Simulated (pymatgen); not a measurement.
# Powder pattern of GaSe

GaSe is trigonal, space group R3m (No. 160). The X-ray powder pattern was calculated from the crystal structure from 2° to 30° for Mo Kα₁ radiation (0.7093 Å) (kinematic theory, neutral, spherical atoms, the atoms at rest). Lines under 1 % of the strongest are left out.

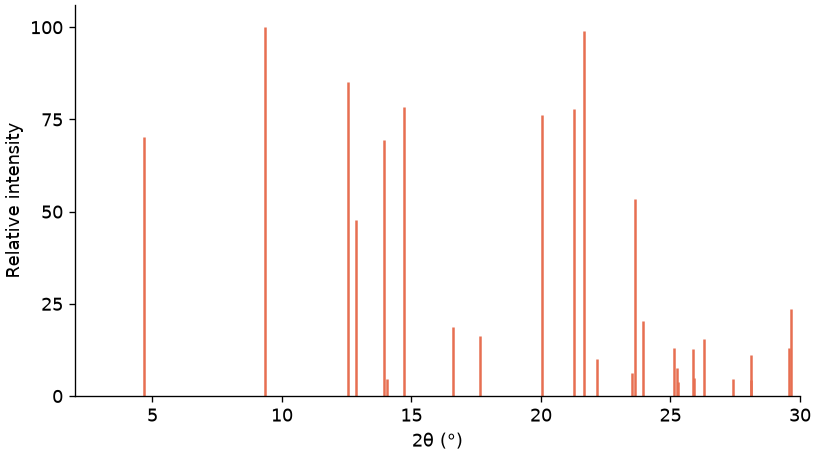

## Exercises

1. Which spacing of lattice planes gives the strongest line?
2. Where would the line at 20.02° stand with Cu Kα radiation (1.54184 Å)?
3. (110) stands at 21.66° and (006) at 9.35°. What are a and c of this trigonal cell?

## Answers

1. d = λ / (2 sin θ) = 0.7093 / (2 × sin 4.675°) = 4.351 Å; the planes are (006).
2. The spacing stays at 2.040 Å, so sin θ = 1.54184 / (2 × 2.040) = 0.3779 and 2θ = 44.4°.
3. (110) gives a = d√(4(h² + hk + k²)/3) = 1.887 × 2.000 = 3.77 Å; (006) gives c = 6d = 6 × 4.352 = 26.11 Å.

Cost of the run (pymatgen, X-ray powder pattern, GaSe): 2.4 s of wall time on 1 thread of Arm Neoverse N1, shared host.
